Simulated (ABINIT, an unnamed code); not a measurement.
# LaAlH6 (R-3m): G0W0 with ABINIT, start to end, part 2 of 2

Wanted: ground state, empty states, screening and self-energy for LaAlH6 (R-3m).

ABINIT 10.8.3.22 (patched build); PBEsol and many-body steps on it, plane waves. Known limits of the many-body steps: not at the basis limit; no spin-orbit coupling; coarse k mesh.

So far. Step 2 (Ground state): The gap is indirect, with the least direct gap 0.61 eV higher. Step 3 (Empty states on the mesh, 2×2×2 mesh, 147 bands): On this mesh the gap is 2.302 eV.

**4. Screening, 2×2×2 mesh, 135 bands, screening to 176.9 eV**

The RPA dielectric matrix is built and inverted for each q.

This step: RPA screening on PBEsol, plane waves, norm-conserving pseudopotentials.

Input file run.abi:

```
acell 3*1.0 Angstrom
rprim 
  3.258000458606 1.881007441796 2.097130288200
  -3.258000458606 1.881007441796 2.097130288200
  -0.000000000000 -3.762014883593 2.097130288200
ntypat 3
znucl 57 13 1
natom 8
typat 1 2 3 3 3 3 3 3
xred 
  0.500000000000 0.500000000000 0.500000000000
  0.000000000000 0.000000000000 0.000000000000
  0.939950120000 0.291822870000 0.291822870000
  0.291822870000 0.939950120000 0.291822870000
  0.291822870000 0.291822870000 0.939950120000
  0.060049880000 0.708177130000 0.708177130000
  0.708177130000 0.060049880000 0.708177130000
  0.708177130000 0.708177130000 0.060049880000
pp_dirpath "pseudos"
pseudos "La.upf, Al.upf, H.upf"
ecut 50
ngkpt 2 2 2
nshiftk 1
shiftk 0 0 0
kptopt 1
chksymbreak 0
istwfk *1
occopt 1
irdwfk 1
optdriver 3
nband 135
ecuteps 6.5
inclvkb 2
awtr 1
symchi 1
indata_prefix "in"
outdata_prefix "out"
tmpdata_prefix "tmp"
```

The run is started by

```bash
$ abinit run.abi > log
```

Numbers of over 12 decimals in the logs are rounded to 6 here.

The program printed:

```text
.Version 10.8.3.22 of ABINIT. v10.8.2 released Aug 2026.

 Symmetries : space group R-3 m (#166); Bravais hR (rhombohedral)
[... echo of the input left out ...]
== DATASET  1 ==================================================================
-   mpi_nproc: 1, omp_nthreads: -1 (-1 if OMP is not activated)

--- !DatasetInfo
iteration_state: {dtset: 1, }
dimensions: {natom: 8, nkpt: 4, mband: 135, nsppol: 1, nspinor: 1, nspden: 1, mpw: 8790, }
cutoff_energies: {ecut:  50.0, pawecutdg:  -1.0, }
electrons: {nelect:   2.00000000E+01, charge:   0.00000000E+00, occopt:   1.00000000E+00, tsmear:   1.00000000E-02, }

 SCREENING: Calculation of the susceptibility and dielectric matrices

 Based on a program developped by R.W. Godby, V. Olevano, G. Onida, and L. Reining.
 Incorporated in ABINIT by V. Olevano, G.-M. Rignanese, and M. Torrent.
.Using double precision arithmetic ; gwpc =  8

[... cell and pseudopotentials left out ...]
--------------------------------------------------------------------------------

 ==== K-mesh for the wavefunctions ====
 Number of points in the irreducible wedge :     4
[... list of points left out ...]
 Together with 12 symmetry operations and time-reversal symmetry
 yields     8 points in the full Brillouin Zone.

 ==== Q-mesh for the screening function ====
 Number of points in the irreducible wedge :     4
[... list of points left out ...]
 Together with 12 symmetry operations and time-reversal symmetry
 yields     8 points in the full Brillouin Zone.

 setmesh: FFT mesh size selected  =    36x   36x   36
          total number of points  =        46656

 vcoul_init : cutoff-mode = AUXILIARY_FUNCTION
 q-points for optical limit:   1
     1)      0.000010    0.000020    0.000030

- screening: taking advantage of time-reversal symmetry
- Maximum band index for partially occupied states nbvw = 10
- Remaining bands to be divided among processors   nbcw = 125
- Number of bands treated by each node ~125

 Number of electrons calculated from density =   20.0000; Expected =   20.0000
 average of density, n =  0.038434
 r_s =    1.8382
 omega_plasma =   18.9109 [eV]

 calculating chi0 at frequencies [eV] :
  1    0.000000E+00    0.000000E+00
  2    0.000000E+00    1.891094E+01

--------------------------------------------------------------------------------
  q-point number  1        q = ( 0.000000, 0.000000, 0.000000) [r.l.u.]
--------------------------------------------------------------------------------
[... chi0 elements left out ...]
 For q-point:  0.000010 0.000020 0.000030
  dielectric constant =   8.1269
  dielectric constant without local fields =   8.9974

  Average fulfillment of the sum rule on Im[epsilon] for q-point    1 :     87.03  [%]
[... wings left out ...]
  q-point number  2        q = ( 0.500000, 0.000000, 0.000000) [r.l.u.]
--------------------------------------------------------------------------------
[... chi0 elements left out ...]
  Average fulfillment of the sum rule on Im[epsilon] for q-point    2 :     92.33  [%]

 [... 2 further q-points ...]
```

This step gave:

```
ε∞ with local fields, on this mesh, along the program's q direction : 8.127
the same without local fields                                       : 8.997
plasma frequency                                                    : 18.91 eV
plane waves in the screening matrix                                 : 395
```

Local fields lower ε∞ by 10 %. On a Γ-centred mesh this coarse the value itself is usually too large, while a short band sum pulls it down.

**5. Self-energy, 2×2×2 mesh, 135 bands, screening to 176.9 eV**

The self-energy is evaluated for the states that the input lists, and the levels follow from it, in one-shot runs by the linearised quasiparticle equation.

This step: G0W0 on PBEsol, plane waves, norm-conserving pseudopotentials.

run.abi: that of step 4 with these lines changed.

```diff
@@ -29,8 +29,19 @@
 irdwfk 1
-optdriver 3
+optdriver 4
 nband 135
+gwcalctyp 0
+ecutsigx 50
+symsigma 1
+nkptgw 3
+kptgw 
+  0.5000000000 0.0000000000 0.0000000000
+  0.0000000000 0.0000000000 0.0000000000
+  0.5000000000 0.5000000000 0.0000000000
+bdgw 
+  9 12
+  8 12
+  9 12
 ecuteps 6.5
-inclvkb 2
-awtr 1
-symchi 1
+irdscr 1
+ppmodel 1
 indata_prefix "in"
```

The run is started by

```bash
$ abinit run.abi > log
```

The program printed:

```text
.Version 10.8.3.22 of ABINIT. v10.8.2 released Aug 2026.

 Symmetries : space group R-3 m (#166); Bravais hR (rhombohedral)
[... echo of the input left out ...]
== DATASET  1 ==================================================================
-   mpi_nproc: 1, omp_nthreads: -1 (-1 if OMP is not activated)

--- !DatasetInfo
iteration_state: {dtset: 1, }
dimensions: {natom: 8, nkpt: 4, mband: 135, nsppol: 1, nspinor: 1, nspden: 1, mpw: 8790, }
cutoff_energies: {ecut:  50.0, pawecutdg:  -1.0, }
electrons: {nelect:   2.00000000E+01, charge:   0.00000000E+00, occopt:   1.00000000E+00, tsmear:   1.00000000E-02, }

 SIGMA: Calculation of the GW corrections

 Based on a program developped by R.W. Godby, V. Olevano, G. Onida, and L. Reining.
 Incorporated in ABINIT by V. Olevano, G.-M. Rignanese, and M. Torrent.
.Using double precision arithmetic ; gwpc =  8

[... cell and pseudopotentials left out ...]
--------------------------------------------------------------------------------

 ==== K-mesh for the wavefunctions ====
 Number of points in the irreducible wedge :     4
[... list of points left out ...]
 Together with 12 symmetry operations and time-reversal symmetry
 yields     8 points in the full Brillouin Zone.

 ==== Q-mesh for screening function ====
 Number of points in the irreducible wedge :     4
[... list of points left out ...]
 Together with 12 symmetry operations and time-reversal symmetry
 yields     8 points in the full Brillouin Zone.

 vcoul_init : cutoff-mode = AUXILIARY_FUNCTION
 q-points for optical limit:   1
     1)      0.000010    0.000020    0.000030
 setmesh: FFT mesh size selected  =    54x   54x   54
          total number of points  =       157464

 Number of electrons calculated from density =   20.0000; Expected =   20.0000
 average of density, n =  0.038434
 r_s =    1.8382
 omega_plasma =   18.9109 [eV]

 === KS Band Gaps ===
  >>>> For spin  1
   Minimum direct gap =   3.0388 [eV], located at k-point      :   0.5000  0.5000  0.0000
   Fundamental gap    =   2.3022 [eV], Top of valence bands at :   0.5000  0.0000  0.0000
                                       Bottom of conduction at :   0.0000  0.0000  0.0000
 SIGMA fundamental parameters:
 PLASMON POLE MODEL  1
 number of plane-waves for SigmaX                 8773
 number of plane-waves for SigmaC and W            395
 number of plane-waves for wavefunctions          8773
 number of bands                                   135
 number of independent spin polarizations            1
 number of spinorial components                      1
 number of k-points in IBZ                           4
 number of q-points in IBZ                           4
 number of symmetry operations                      12
 number of k-points in BZ                            8
 number of q-points in BZ                            8
 number of frequencies for dSigma/dE                 9
 frequency step for dSigma/dE [eV]                0.25
 number of omega for Sigma on real axis              0
 max omega for Sigma on real axis  [eV]           0.00
 zcut for avoiding poles [eV]                     0.10

 EPSILON^-1 parameters (SCR file):
 dimension of the eps^-1 matrix on file            395
 dimension of the eps^-1 matrix used               395
 number of plane-waves for wavefunctions          8773
 number of bands                                   135
 number of q-points in IBZ                           4
 number of frequencies                               2
 number of real frequencies                          1
 number of imag frequencies                          1

 matrix elements of self-energy operator (all in [eV])

 Perturbative Calculation

--- !SelfEnergy_ee
iteration_state: {dtset: 1, }
kpoint     : [   0.500,    0.000,    0.000, ]
spin       : 1
KS_gap     :    3.078
QP_gap     :    4.025
Delta_QP_KS:    0.947
data: !SigmaeeData |
     Band     E0 <VxcDFT>   SigX SigC(E0)      Z dSigC/dE  Sig(E)    E-E0       E
        9   3.401 -12.049 -14.573   1.910   0.775  -0.290 -12.525  -0.476   2.925
       10   3.747 -12.221 -14.608   1.810   0.777  -0.288 -12.669  -0.448   3.299
       11   6.825 -10.138  -5.192  -4.321   0.798  -0.253  -9.639   0.499   7.324
       12   6.965 -14.189  -3.458  -7.178   0.735  -0.360 -11.577   2.612   9.576

--- !SelfEnergy_ee
iteration_state: {dtset: 1, }
kpoint     : [   0.000,    0.000,    0.000, ]
spin       : 1
KS_gap     :    3.975
QP_gap     :    5.321
Delta_QP_KS:    1.346
data: !SigmaeeData |
     Band     E0 <VxcDFT>   SigX SigC(E0)      Z dSigC/dE  Sig(E)    E-E0       E
        8   1.966 -11.363 -14.785   2.469   0.768  -0.302 -12.095  -0.732   1.234
        9   1.966 -11.363 -14.785   2.469   0.768  -0.302 -12.095  -0.732   1.234
       10   2.074 -12.030 -15.545   2.554   0.770  -0.298 -12.771  -0.741   1.333
       11   6.049 -10.548  -5.698  -4.094   0.800  -0.249  -9.943   0.605   6.654
       12   7.217 -15.496  -3.346  -7.949   0.717  -0.395 -12.485   3.011  10.228

--- !SelfEnergy_ee
iteration_state: {dtset: 1, }
kpoint     : [   0.500,    0.500,    0.000, ]
spin       : 1
KS_gap     :    3.039
QP_gap     :    4.216
Delta_QP_KS:    1.177
data: !SigmaeeData |
     Band     E0 <VxcDFT>   SigX SigC(E0)      Z dSigC/dE  Sig(E)    E-E0       E
        9   2.420 -11.608 -14.779   2.298   0.770  -0.298 -12.281  -0.673   1.747
       10   3.090 -11.471 -14.221   1.915   0.778  -0.285 -12.122  -0.650   2.439
       11   6.128 -10.055  -5.191  -4.207   0.802  -0.247  -9.528   0.527   6.655
       12   7.011 -14.961  -3.604  -7.466   0.727  -0.375 -12.132   2.828   9.839

== END DATASET(S) ==============================================================
================================================================================

 -outvars: echo values of variables after computation  --------
           etotal      0.0000000000E+00
            nband         135
             nkpt           4
          spgroup         166
 [... the other variables as echoed above ...]

 Calculation completed.
```

This step gave:

```yaml
g0w0_gap_on_the_points_computed: 3.355 eV
starting_gap_on_the_mesh: 2.302 eV
k_of_the_valence_top: 0.5, 0, 0
k_of_the_conduction_bottom: 0, 0, 0
z_at_the_valence_top: 0.777
z_at_the_conduction_bottom: 0.8
least_direct_g0w0_gap_on_the_computed_points: 4.025 eV
```

The gap on the mesh goes from 2.30 eV to 3.35 eV, a correction of +1.05 eV.

Limits: finite bands, cutoff and mesh; no spin-orbit coupling; coarse k mesh. v1 is the top filled band, c1 the lowest empty one. The levels before and after the correction (eV, zero at the valence-band top of each column):

|  | conduction bottom | valence top |
| --- | --- | --- |
| Kohn-Sham | 2.30 | 0.00 |
| G0W0 | 3.35 | 0.00 |

|  | level | energy (eV) |
| --- | --- | --- |
| Kohn-Sham | (0.5 0 0) v2 | -0.346 |
| Kohn-Sham | (0.5 0 0) v1 | 0.000 |
| Kohn-Sham | (0.5 0 0) c1 | 3.078 |
| Kohn-Sham | (0.5 0 0) c2 | 3.218 |
| Kohn-Sham | Γ v3-v2 | -1.781 |
| Kohn-Sham | Γ v1 | -1.672 |
| Kohn-Sham | Γ c1 | 2.302 |
| Kohn-Sham | Γ c2 | 3.470 |
| G0W0 | (0.5 0 0) v2 | -0.374 |
| G0W0 | (0.5 0 0) v1 | 0.000 |
| G0W0 | (0.5 0 0) c1 | 4.025 |
| G0W0 | (0.5 0 0) c2 | 6.277 |
| G0W0 | Γ v3-v2 | -2.065 |
| G0W0 | Γ v1 | -1.966 |
| G0W0 | Γ c1 | 3.355 |
| G0W0 | Γ c2 | 6.929 |

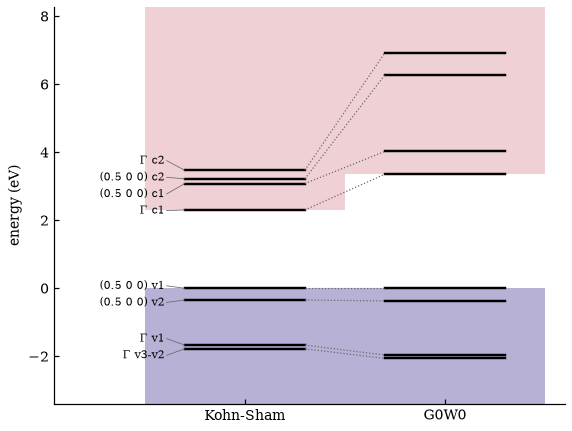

Levels before and after the correction. Shaded: valence and conduction bands.

**7. Outcome**

| Quantity | Value |
| --- | --- |
| PBEsol gap | 2.30 eV, indirect |
| G0W0 gap on the mesh | 3.35 eV |
| GW settings | 2×2×2 mesh, 135 bands, screening to 176.9 eV, Godby-Needs plasmon pole |
| known limits | not at the basis limit; no spin-orbit coupling; coarse k mesh |

G0W0 moves the gap on the mesh from 2.30 eV to 3.35 eV (+1.05 eV), with Z of 0.78 and 0.80 at the edges. Local fields lower the RPA ε∞ on this mesh from 9.00 to 8.13; a Γ-centred mesh this coarse tends to raise both, most where the direct gap is narrow, while a short band sum lowers them. Only 3 of the mesh's irreducible points were corrected, so a valley elsewhere could overtake. The dearest step here is «ground state». Bands and cutoff are finite, so the gap is not at the basis limit. The miss can reach some tenths of an eV and take either sign; the mesh is an error of its own. In the G0W0 run levels were corrected at 3 k points alone, so a gap called «on the mesh» is the least over those, and an edge elsewhere would be missed. The 2×2×2 mesh is coarse for this cell, which bears on the long-range parts of exchange and screening. The many-body steps are scalar-relativistic: spin-orbit coupling is not in them.

[Paths, hosts, dates, memory and timing lines, banners, echoed tables and standing remarks are left out of the program output.]

[Logs are printed without paths, hosts, clocks, repeated set-up lines and the standing remarks that a program may print on its own settings, such as how far it seeks lower states.]

[Runs of the session that timed out or met a known fault of the program may be left out.]

[Hosts, paths, dates, database ids (printed as entryN), source tags and the programs' standing remarks are cut or masked in the printed files.]

[G0W0 gaps are taken among the corrected bands and points alone; a level outside them can change the order at an edge.]

[Where the unnamed code stands beside ABINIT at settings called matched, ABINIT's density can come from a denser mesh and the files from another edition; pairs whose starting gaps differed by over 0.03 eV were left out, so agreement reads better than it is.]
